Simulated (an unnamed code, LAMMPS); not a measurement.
## Aqueous Cd2+ and triflate, 1.6 mol of salt per kg of water at 300 K (122 atoms): a reference run and its variants

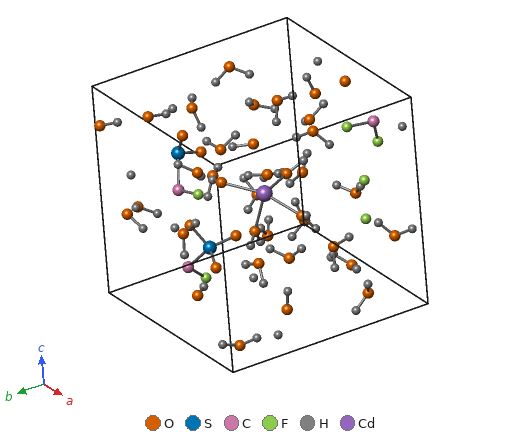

The cell (oxygen orange, sulfur blue, carbon pink, fluorine green, hydrogen grey, cadmium purple). Bonds to atoms that aren't drawn are left out. Some periodic images of atoms are drawn too.

Density of this cell: 1.36 g/cm³. The cell holds 122 atoms: 41 O, 2 S, 2 C, 6 F, 70 H and 1 Cd. Its edges and angles: a = 10.827 Å, b = 10.827 Å, c = 10.827 Å, α = 90.0°, β = 90.0°, γ = 90.0°. 35 H2O, 1 Cd2+, 2 triflate placed at random, at 1.36 g/cm³; overlaps pushed apart, then 10 ps at 420 K with divalent ions of Li, Roberts, Chakravorty and Merz (J. Chem. Theory Comput. 9, 2733 (2013)); MMFF94 bonds, angles, torsions, charges and radii (Halgren, J. Comput. Chem. 17, 490 (1996)) in harmonic and 12-6 forms; SPC/E water (Berendsen, Grigera and Straatsma, J. Phys. Chem. 91, 6269 (1987)). Snapshot after 20 ps at 300 K and fixed volume.

Geometry: as built.

Reference run: Kohn-Sham DFT, PBE+D4, PAW (set soft_2), plane waves (unnamed code), cutoff 420 eV, Γ point, gaussian smearing of 0.025 eV.

| Quantity | Value |
| --- | --- |
| r.m.s. force component | 0.6575 eV/Å |
| pressure | -0.4284 GPa |
| gap (highest filled to lowest empty level) | 3.993 eV |
| SCF cycles | 9 |
| time | 6.4 s on 4 threads of AMD EPYC 9R45, shared host |

Q: Estimate how much each variant changes the results, and its time and memory.
- functional RPBE+D4
- cutoff 300 eV
- support functions low
- functional r2SCAN+D4 (500 eV)
- functional revPBE+D4
- own harder PAW set (1050 eV)
- k-mesh 2×2×2
- support functions medium
- hamiltonian.xc = "pbesol" and scf.mixing.preconditioner = "ldos"

Differences are against the plane-wave reference (Kohn-Sham DFT, PBE+D4, PAW (set soft_2), plane waves), whose r.m.s. force component is 0.657 eV/Å. Energies are set beside the reference only for runs with its functional, potentials and electron count. The program adds a Pulay correction for the finite basis to its stress, so pressure follows the cutoff otherwise than in a code without one. Times are for 4 threads of AMD EPYC 9R45, shared host. The reference's time includes grids, which some other runs skip.

```
                                                             run  Δ force, r.m.s. (meV/Å)  share of r.m.s. force (%)  Δ energy (meV/atom)  Δ pressure (GPa)  Δ gap (eV)  cycles   time  host memory (GiB)
                                                       reference                        -                          -                    -                 -           -       9  6.4 s                1.6
                                              functional RPBE+D4                     75.9                       11.5                    -             0.441       0.157       9  6.2 s                1.6
                                                   cutoff 300 eV                     58.1                       8.83                  216           -0.0885     -0.0421       9  4.2 s                1.2
                                           support functions low                     11.4                       1.73                -6.03           -0.0656      2.0e-4      12   48 s                2.5
                                   functional r2SCAN+D4 (500 eV)                      276                       42.0                    -             -2.27       0.621       9   15 s                3.3
                                            functional revPBE+D4                     61.0                       9.28                    -             0.229       0.189       9  6.2 s                1.6
                                    own harder PAW set (1050 eV)                     12.1                       1.84                    -           -0.0437      0.0064      12   21 s                5.7
                                                    k-mesh 2×2×2                     1.65                      0.251               -0.159           -0.0026     -0.0015       9   34 s                7.1
                                        support functions medium                     11.7                       1.78                -6.10           -0.0717      5.0e-4      14   79 s                3.9
hamiltonian.xc = "pbesol" and scf.mixing.preconditioner = "ldos"                      124                       18.9                    -            -0.769     -0.0395       9  6.3 s                1.7
```

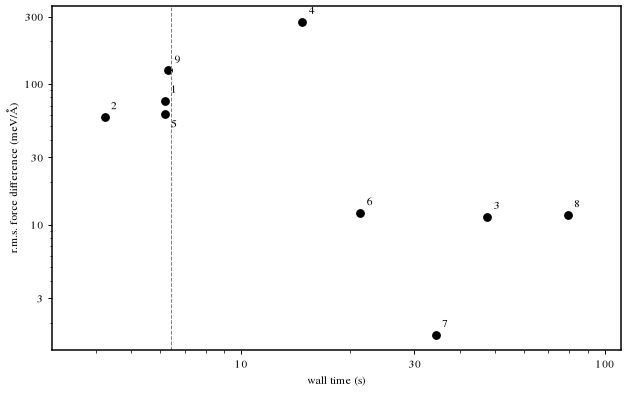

Force difference from the reference against wall time; the dashed line marks the reference's time. Points: 1 functional RPBE+D4; 2 cutoff 300 eV; 3 support functions low; 4 functional r2SCAN+D4 (500 eV); 5 functional revPBE+D4; 6 own harder PAW set (1050 eV); 7 k-mesh 2×2×2; 8 support functions medium; 9 hamiltonian.xc = "pbesol" and scf.mixing.preconditioner = "ldos".

Among the changes of functional, dispersion, potentials or spin set against this reference that can be judged, functional r2SCAN+D4 (500 eV) moves the forces most, by 276 meV/Å r.m.s. (42 %). Left aside, for changing more than the model or being in doubt: hamiltonian.xc = "pbesol" and scf.mixing.preconditioner = "ldos" (124 meV/Å). Among numerical settings the force difference runs from 1.6 meV/Å (k-mesh 2×2×2) to 58 meV/Å (cutoff 300 eV). At 122 atoms the fastest of the runs at a preset level, support functions low, takes roughly 7.4 times the time of plane waves (whose run also made extra analyses, so the like-for-like ratio is larger), in 12 SCF cycles against 9. Differences between support functions and plane waves include what basis error the plane-wave run still has. 

[Logs are printed without paths, hosts, clocks, repeated set-up lines and the standing remarks that a program may print on its own settings, such as how far it seeks lower states.]

[Hosts, paths, dates, database ids (printed as entryN), source tags and the programs' standing remarks are cut or masked in the printed files.]

[The MMFF94 radii named for the starting cell were scaled by 0.96; in molecules described by MMFF94, hydrogen bound to N, O or S took a small fixed 12-6 site in their place.]
